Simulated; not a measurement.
# 3 structures of Zn: ranking of polymorphs by energy, by script

Which structure of Zn is lowest? A script is to give a ranking of polymorphs by energy; the system is 3 structures of Zn.

Program: an electronic-structure code, driven from Python. Level of theory: DFT PBEsol, plane waves, PAW. These are calculated values, not measurements.

## Step 1: The structure

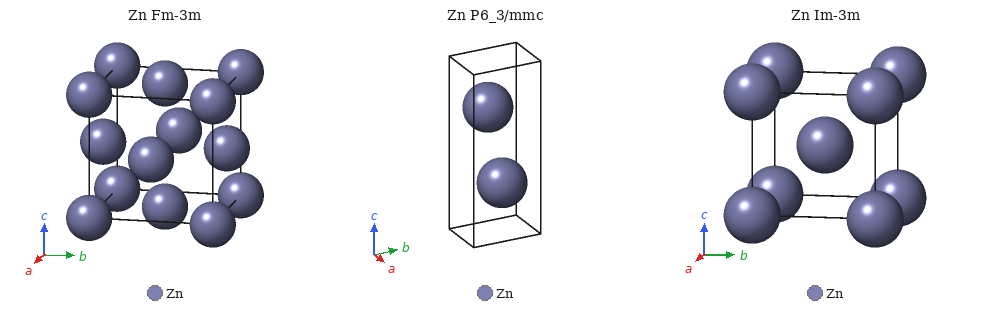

The starting structures, one conventional cell each, each at its own scale.

No structure file is read: the coordinates are typed or built in the script.

## Step 2: The script

File polymorphs_zn.py:

```python
"""Polymorphs of Zn, after relaxing atoms and volume at fixed cell shape."""

import warnings

import dft as az
import numpy as np

PHASES = {
    "Fm-3m": (
        [(0.0, 1.964776, 1.964776), (1.964776, 0.0, 1.964776), (1.964776, 1.964776, 0.0)],
        [
            ("Zn", (0.0, 0.0, 0.0)),
        ],
    ),
    "P6_3/mmc": (
        [(2.67, 0.0, 0.0), (-1.335, 2.312288, 0.0), (0.0, 0.0, 4.966)],
        [
            ("Zn", (1 / 3, 2 / 3, 0.25)),
            ("Zn", (2 / 3, 1 / 3, 0.75)),
        ],
    ),
    "Im-3m": (
        [(-1.569037, 1.569037, 1.569037), (1.569037, -1.569037, 1.569037), (1.569037, 1.569037, -1.569037)],
        [
            ("Zn", (0.0, 0.0, 0.0)),
        ],
    ),
}


def build(vectors, sites):
    crystal = az.Crystal(lattice=az.Lattice.of(vectors))
    for symbol, position in sites:
        crystal = crystal.atom(symbol, position)
    return crystal


def solve(name, crystal):
    calc = (
        crystal.calculation()
        .functional(az.Functional.PBESOL)
        .basis(500)
        .kpoints(spacing=0.33)
        .occupations("cold", width=0.1)
        .stress()
        .band_table()
    )
    calc = calc.relax(force_tolerance=0.01, fix_cell=["shape"])
    return calc.run()


def pressure_gpa(outcome):
    return float(np.trace(outcome.report["stress_gpa"]) / 3)


def volume_per_atom(outcome):
    return abs(np.linalg.det(outcome.lattice.cell_ang)) / len(outcome.lattice.sites)

warnings.simplefilter("ignore", az.DeckWarning)

phases = {name: build(*cell) for name, cell in PHASES.items()}

done = {}
for name, crystal in phases.items():
    try:
        done[name] = solve(name, crystal)
    except az.NonConvergedError as error:
        print(name, "did not converge:", str(error)[:120])

energy = {name: o.report["energy_sigma0_ev"] / len(o.lattice.sites) for name, o in done.items()}
lowest = min(energy.values())
rows = [(name, len(o.lattice.sites), 1000 * (energy[name] - lowest), pressure_gpa(o), volume_per_atom(o)) for name, o in done.items()]
rows.sort(key=lambda row: row[2])
print("     phase       atoms  dE (meV/atom)     P (GPa)  V (A^3/atom)")
for row in rows:
    print(f"{str(row[0]):>10}  {row[1]:10d}  {row[2]:13.1f}  {row[3]:10.2f}  {row[4]:12.3f}")
```

## Step 3: What the engine is handed

The package turns the script's settings into the engine's input (first run):

```yaml
crystal:
  lattice:
    - [0.0, 1.964776, 1.964776]
    - [1.964776, 0.0, 1.964776]
    - [1.964776, 1.964776, 0.0]
  atoms:
    - { symbol: Zn, position: [0.0, 0.0, 0.0] }
basis:
  ecutwfc: 500.0
kpoints:
  mp_grid:
    kspacing: 0.33
hamiltonian:
  xc: pbesol
scf:
  occupations:
    method: cold
    width: 0.1
relax:
  f_tol: 0.01
  cell:
    fix: [shape]
output:
  stress: true
  eigenvalues: true
```

## Step 4: The run

Launch:

```
$ python polymorphs_zn.py
```

The program printed:

```text
     phase       atoms  dE (meV/atom)     P (GPa)  V (A^3/atom)
  P6_3/mmc           2            0.0       -0.03        14.130
     Fm-3m           1           15.9       -0.02        14.194
     Im-3m           1           82.1       -0.01        14.299
```

Run time: 16 s. Hardware: 1 thread of Arm Neoverse V1, shared host; peak memory 0.39 GiB.

## Step 5: Inputs of later runs

The engine's inputs for the other runs:

Run 2, against run 1:

```diff
@@ -3,3 +3,3 @@
-    - [0.0, 1.964776, 1.964776]
-    - [1.964776, 0.0, 1.964776]
-    - [1.964776, 1.964776, 0.0]
+    - [2.67, 0.0, 0.0]
+    - [-1.335, 2.312288, 0.0]
+    - [0.0, 0.0, 4.966]
@@ -7 +7,2 @@
-    - { symbol: Zn, position: [0.0, 0.0, 0.0] }
+    - { symbol: Zn, position: [0.3333333333333333, 0.6666666666666666, 0.25] }
+    - { symbol: Zn, position: [0.6666666666666666, 0.3333333333333333, 0.75] }
```

Run 3, against run 1:

```diff
@@ -3,3 +3,3 @@
-    - [0.0, 1.964776, 1.964776]
-    - [1.964776, 0.0, 1.964776]
-    - [1.964776, 1.964776, 0.0]
+    - [-1.569037, 1.569037, 1.569037]
+    - [1.569037, -1.569037, 1.569037]
+    - [1.569037, 1.569037, -1.569037]
```

## Step 6: What each run gave

One row for each of the 3 runs:

```csv
run,system,space group at the end,energy from run 2 (meV/atom),final volume (Å³/atom),pressure (GPa),SCF cycles in all,CPU time (s)
1,Zn (1 atom),Fm-3m,15.87,14.19,-0.02,27,3.8
2,Zn (2 atoms),P6_3/mmc,0.00,14.13,-0.03,27,7.6
3,Zn (1 atom),Im-3m,82.10,14.30,-0.01,25,3.3
```

Energies are extrapolated to zero smearing width, as in the script. 

## Step 7: Path of the relaxation of run 1

The steps of the relaxation:

```csv
step,E - E(step 1) (eV/cell),largest force component (eV/Å),pressure (GPa),volume (Å³)
1,0.0000,0.0000,-4.92,15.17
2,-0.0151,0.0000,-1.40,14.43
3,-0.0162,0.0000,0.23,14.16
4,-0.0162,0.0000,-0.01,14.19
5,-0.0161,0.0000,-0.02,14.19
```

Step 1 is the start.

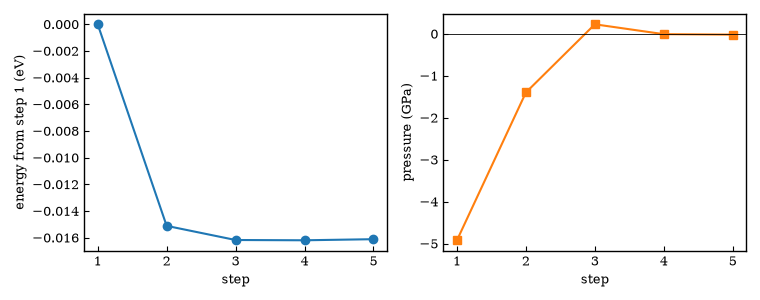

Energy and pressure along the relaxation.

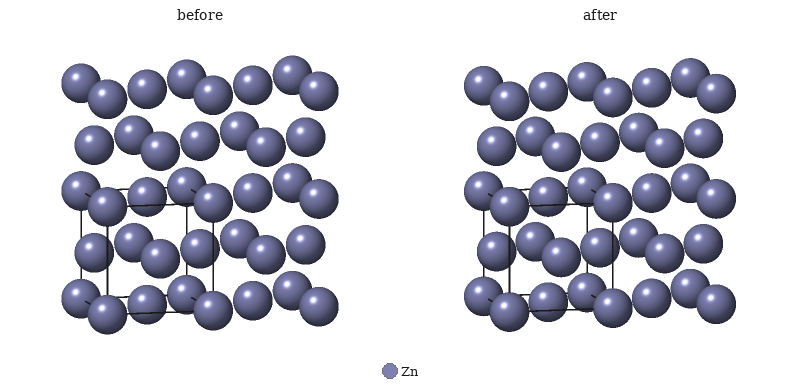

Before and after, at one scale. The change is too small to see at this scale.

Lengths and angles in the start's conventional setting:

|  | before | after | change |
| --- | --- | --- | --- |
| a (Å) | 3.930 | 3.843 | -2.2 % |
| b (Å) | 3.930 | 3.843 | -2.2 % |
| c (Å) | 3.930 | 3.843 | -2.2 % |
| volume (Å³/atom) | 15.17 | 14.19 | -6.4 % |
| shortest distance (Å) | 2.779 | 2.718 | -2.2 % |
| space group (0.01 Å) | Fm-3m | Fm-3m | same |

The run keeps the 48 symmetry operations of the start, so it could not have lowered the symmetry.

## Step 8: Path of the relaxation of run 3

The steps of the relaxation:

```
step  energy from step 1 (eV/cell)  largest force component (eV/Å)  pressure (GPa)  volume (Å³)
   1                        0.0000                          0.0000           -5.41        15.45
   2                       -0.0192                          0.0000           -1.45        14.58
   3                       -0.0205                          0.0000            0.06        14.29
   4                       -0.0205                          0.0000            0.00        14.30
   5                       -0.0204                          0.0000           -0.01        14.30
```

Step 1 is the start.

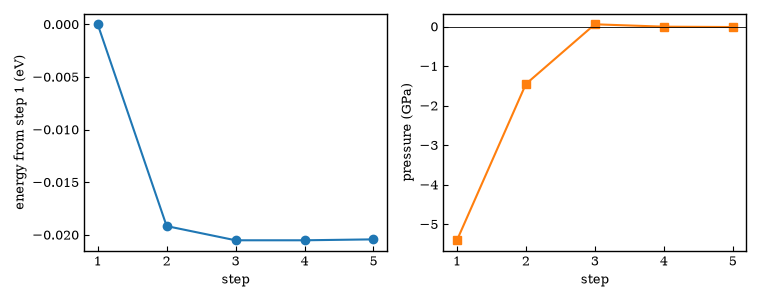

Energy and pressure along the relaxation.

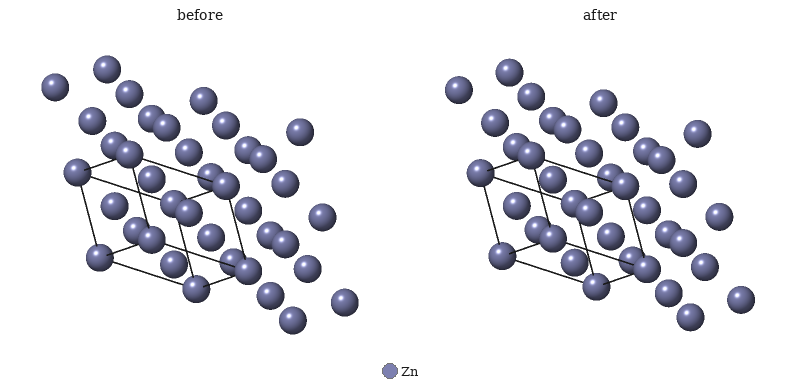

The structure before (left) and after (right) the relaxation, drawn at the same scale. The change is too small to see at this scale.

Lengths and angles in the start's conventional setting:

|  | before | after | change |
| --- | --- | --- | --- |
| a (Å) | 3.138 | 3.058 | -2.6 % |
| b (Å) | 3.138 | 3.058 | -2.6 % |
| c (Å) | 3.138 | 3.058 | -2.6 % |
| volume (Å³/atom) | 15.45 | 14.30 | -7.5 % |
| shortest distance (Å) | 2.718 | 2.648 | -2.6 % |
| space group (0.01 Å) | Im-3m | Im-3m | same |

Forces and stress were held to the start's 48 operations: a distortion of lower symmetry was not tested.

## Step 9: Results

| quantity | value |
| --- | --- |
| runs compared | 3 |
| lowest | run 2 (P6_3/mmc) |
| next above it by | 15.9 meV/atom |

By space group at the end of each run: P6_3/mmc (+0 meV an atom, 14.1 Å³), Fm-3m (+16 meV an atom, 14.2 Å³) and Im-3m (+82 meV an atom, 14.3 Å³). In run 1, the volume shrank by 6.4 % over 3 moves, and the space group stayed Fm-3m. In run 3, over 3 moves the cell shrank by 7.5 % in volume, and the space group stayed Im-3m. What to keep in mind:
- For the metals among these phases the mesh is modest: their energies are good to some meV an atom at best.
- Only the volume is relaxed, with the cell's shape held, which can hide stresses and change volumes much.
- The cells come from databases of deposited and of computed structures, and not all need be stable phases.
- The ranking holds among these structures alone, at zero temperature; the ground state may be another structure. Differences under a few tens of meV an atom lie within the error of mesh and functional.
